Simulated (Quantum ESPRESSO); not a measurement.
# Atomic motion in the optical modes of Rb₂Te

Rb₂Te (space group Fm3̄m, No. 225), a = 8.262 Å. The arrows show how the atoms move in two of the vibrations at the zone centre; half a period later all arrows turn round. Modes computed with LDA in Quantum ESPRESSO (a plane-wave cutoff of 925 eV and 6 × 6 × 6 k-points), at the computed lattice constants.

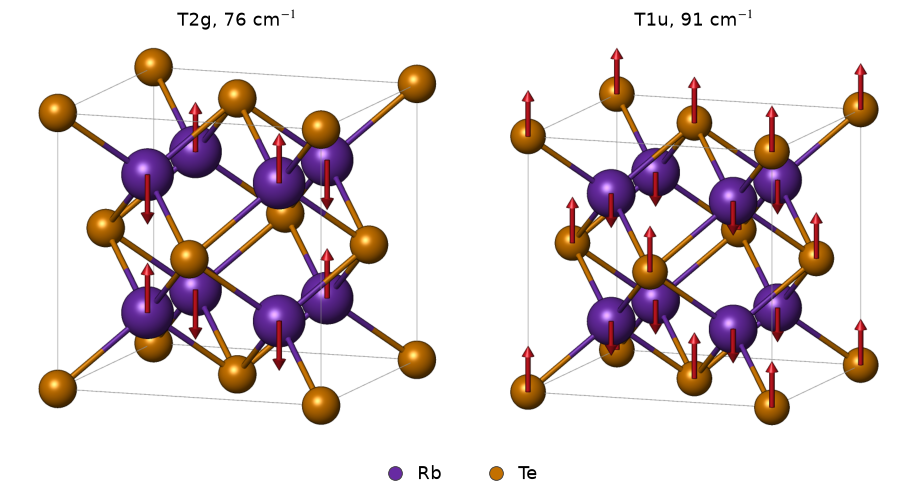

The T2g mode at 76 cm⁻¹ is threefold, so the motion can also point elsewhere; in it only Rb atoms move. It absorbs no infrared light. The T1u mode at 91 cm⁻¹ is threefold, so the motion can also point elsewhere; in it Te has 57 % of the kinetic energy. It absorbs infrared light. The electric field that a polar vibration sets up near the zone centre splits off a longitudinal mode at a higher frequency, which isn't drawn here.

The structure is taken as given: this run doesn't tell whether it is the form that the compound takes at room conditions.

Measured cost of this study's runs, whether or not they are used above (LDA, Rb2Te, 3 atoms, k-mesh 6×6×6, cutoff 68 Ry), on shared hosts:

| program | run | hardware | wall time |
| --- | --- | --- | --- |
| Quantum ESPRESSO's pw.x | SCF | 4 MPI ranks of Arm Neoverse V2 | 15 s |
| Quantum ESPRESSO's ph.x | phonons by linear response | 4 MPI ranks of Arm Neoverse V2 | 6.9 min |
| Quantum ESPRESSO's dynmat.x | zone-centre modes, IR and Raman | 1 thread of Arm Neoverse V2 | 0.47 s |

Each time is that of one step. Some steps read the files of earlier runs, which need not all be listed here.

[This study's Quantum ESPRESSO runs used version 7.5.]
